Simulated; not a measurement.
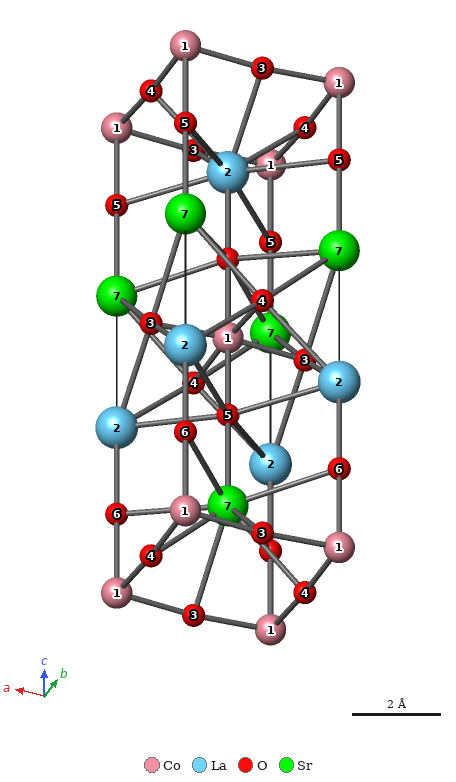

Figure 1. The input geometry (ball-and-stick view of the cell 2 times as large as that of the calculation, set on its symmetry axes, seen at an oblique angle; atoms are numbered from 1 in the order of the input). An atom can appear more than once, as a periodic image.

**SrLaCoO4: single-point calculation (part 1 of 2)**

- system: SrLaCoO4 (I4mm, 7 atoms in the cell)
- method: DFT PBEsol+U, scalar-relativistic, plane waves, PAW, Ueff = 3.32 eV on Co d, spin-polarised

The structure derives from a Materials Project entry. Figures and captions count atoms from 1; the log counts them from 0 in places.

Input:
```yaml
crystal:
  lattice:
    - [-1.93522418, 1.93522418, 6.3217155]
    - [1.93522418, -1.93522418, 6.3217155]
    - [1.93522418, 1.93522418, -6.3217155]
  atoms:
    - { symbol: Co, position: [0.002876, 0.002876, 0.0], spin: 4.0 }
    - { symbol: La, position: [0.358545, 0.358545, 0.0] }
    - { symbol: O, position: [0.994287, 0.494287, 0.5] }
    - { symbol: O, position: [0.494287, 0.994287, 0.5] }
    - { symbol: O, position: [0.8364745, 0.8364745, 0.0] }
    - { symbol: O, position: [0.1721515, 0.1721515, 0.0] }
    - { symbol: Sr, position: [0.641421, 0.641421, 0.0] }
basis:
  ecutwfc: 420
kpoints:
  mp_grid: { grid: [6, 6, 6] }
hamiltonian:
  xc: pbesol
  hubbard: { sites: [{ species: Co, l: d, u_eff: 3.32 }] }
scf:
  occupations: { method: gaussian, width: 0.1 }
  lower_state_search: "off"
output:
  forces: true
  stress: true
  eigenvalues: true
  populations: true
magnetization:
  spin_polarized: true
```

Hardware: 8 threads of AMD EPYC (Zen 5), 32 GiB of memory available, shared host.

Launch command:
```bash
dft run input.yaml --threads 8 --pin off --max-ram 14336MiB --backend cpu --events-out ev --progress --plain --runs-dir out
```

Output:
```
basis.fft_grid_basis auto: the FFT boxes are laid along the combinations [[1, 0, 1], [0, 1, 1], [0, 0, 1]] of the cell's own vectors, 3.870, 3.870 and 6.889 Å long. The dense box has 27×27×48 points. Along the cell's own vectors, as sized, it would have 48×48×48, 3.16 times as many. Of the 8 symmetry operations that the crystal satisfies within crystal.symmetry.tolerance (time reversal apart; of a slab, those that keep its plane) the dense box along the cell's own vectors carries 8, and the one as laid loses 6 of those. basis.fft_grid_basis: typed keeps the cell's own vectors: state it where this run's energies or levels are differenced outside the engine with another run's, or held beside a run that keeps those vectors.
Co: projections on atomic orbitals take those of the free atom [Ne] 3s2 3p6 3d7 4s2, of charge +0.00 (hamiltonian.pseudopotentials.projection_atoms); the dataset's partial waves leave at most 1.4e-6 of an orbital's norm unspanned inside its sphere
La: projections on atomic orbitals take those of the free atom [Kr 4d10] 4f0 5s2 5p6 5d1 6s2, of charge +0.00 (hamiltonian.pseudopotentials.projection_atoms); the dataset's partial waves leave at most 1.9e-5 of an orbital's norm unspanned inside its sphere
O: projections on atomic orbitals take those of the free atom [He] 2s2 2p4, of charge +0.00 (hamiltonian.pseudopotentials.projection_atoms); the dataset's partial waves leave at most 1.9e-8 of an orbital's norm unspanned inside its sphere
Sr: projections on atomic orbitals take those of the free atom [Ar 3d10] 4s2 4p6 5s2, of charge +0.00 (hamiltonian.pseudopotentials.projection_atoms); the dataset's partial waves leave at most 2.8e-6 of an orbital's norm unspanned inside its sphere
Engine: dft, x86_64-unknown-linux-gnu
Pseudopotentials: kind: paw
Pseudopotential: Co, paw, valence charge 17, recommended cutoff 420 eV (normal), Co.paw
Pseudopotential: La, paw, valence charge 11, recommended cutoff 420 eV (normal), La.paw
Pseudopotential: O, paw, valence charge 6, recommended cutoff 420 eV (normal), O.paw
Pseudopotential: Sr, paw, valence charge 10, recommended cutoff 420 eV (normal), Sr.paw
Functional definition: PBEsol
  exchange = pbesol_x
  correlation = pbesol_c
Crystal: 7 atoms, lattice volume = 94.702 Å³
Basis set: ecut = 420 eV, 1881 PW (Γ), FFT grids on a1+a3, a2+a3, a3, exchange–correlation on 54×54×96 points (8 copies of the dense FFT grid, shifted against one another)
Bands: 40, of which v1, the nominal top of the filled ones, is band 31 counted from 1 (30 counted from 0)
Symmetry: 8 space group operations
Space group: I4mm (ITA 107), of the structure as read, at distance tolerance 4.6e-5 Å
Magnetic group: BNS 107.227 (UNI 887), of the structure as read, at distance tolerance 4.6e-5 Å
k-points: 30 of 216 (time reversal used)
Non-local potential: Co, projectors of the file, l = 0: 3, l = 1: 2, l = 2: 3, l = 3: 1
Non-local potential: La, projectors of the file, l = 0: 3, l = 1: 2, l = 2: 2, l = 3: 3
Non-local potential: O, projectors of the file, l = 0: 2, l = 1: 2, l = 2: 1
Non-local potential: Sr, projectors of the file, l = 0: 3, l = 1: 2, l = 2: 2
PAW form: soft (Blöchl's): semilocal exchange-correlation on the pseudo side does not see the compensation charge
PAW frozen core: Co, regenerated for the run's functional, and the local potential with it (the file was generated under x = pbe(κ = 0.804, μ = 0.2195149727645171), c = pbe(β = 0.06672455060314922))
PAW frozen core: La, regenerated for the run's functional, and the local potential with it (the file was generated under x = pbe(κ = 0.804, μ = 0.2195149727645171), c = pbe(β = 0.06672455060314922))
PAW frozen core: O, regenerated for the run's functional, and the local potential with it (the file was generated under x = pbe(κ = 0.804, μ = 0.2195149727645171), c = pbe(β = 0.06672455060314922))
PAW frozen core: Sr, regenerated for the run's functional, and the local potential with it (the file was generated under x = pbe(κ = 0.804, μ = 0.2195149727645171), c = pbe(β = 0.06672455060314922))
PAW one-centre angular grid: Co, 590 points (default); XC on 64 Gauss nodes
PAW one-centre angular grid: La, 590 points (default); XC on 64 Gauss nodes
PAW one-centre angular grid: O, 110 points (default); XC on 64 Gauss nodes
PAW one-centre angular grid: Sr, 110 points (default); XC on 64 Gauss nodes
Initial density: superposition of atomic densities (chi_scale 0.1, normalization cell, long waves kept (reshape's long-wave potential 0.09 eV rms))
Starting moments: Σ|m| = 4 μB on 1 of 7 sites
Initial wavefunctions: pseudopotential atomic-orbital guess
Functional: x = pbesol(κ = 0.804, μ = 0.12345679012345678), c = pbesol(β = 0.046)
```

Time and hardware: the PBEsol+U single point behind this (7 atoms in its input) took 2.7 s (wall time) on 8 threads of AMD EPYC 9R45 (Zen 5). The machine was shared, and the program was a development build.
